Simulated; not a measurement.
# Neighbours in La₃Si₂, shell by shell

La₃Si₂ (space group P4/mbm, No. 127), with a = 7.932 Å and c = 4.444 Å. This is the relaxed structure, by PBE.

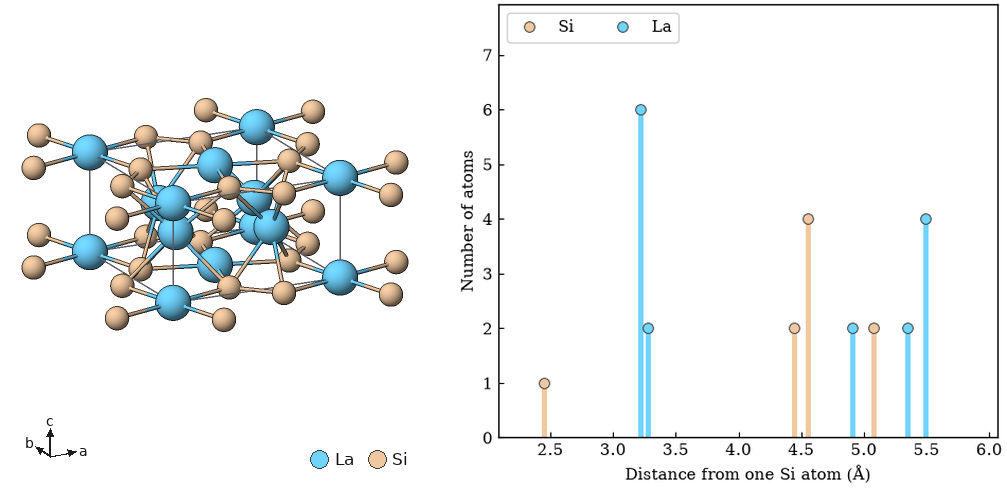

Counting outward from one Si, the atoms come in shells: 1 Si at 2.45 Å, 6 La at 3.22 Å, 2 La at 3.28 Å and 2 Si at 4.44 Å. A pair distribution function has its peaks at these distances, each broadened by the atoms' motion. The nearest atoms are Si themselves.

| distance (Å) | element | atoms |
| --- | --- | --- |
| 2.452 | Si | 1 |
| 3.217 | La | 6 |
| 3.276 | La | 2 |
| 4.444 | Si | 2 |
| 4.551 | Si | 4 |
| 4.910 | La | 2 |
| 5.075 | Si | 2 |
| 5.343 | La | 2 |
| 5.487 | La | 4 |

The run says nothing on whether this crystal structure is the stable one.

The run (cell relaxation, PBE, La3Si2, 10 atoms, k-mesh 5×5×9, cutoff 420 eV) took 58 s on 1 thread of Intel Xeon 6975P-C (Granite Rapids), shared host.
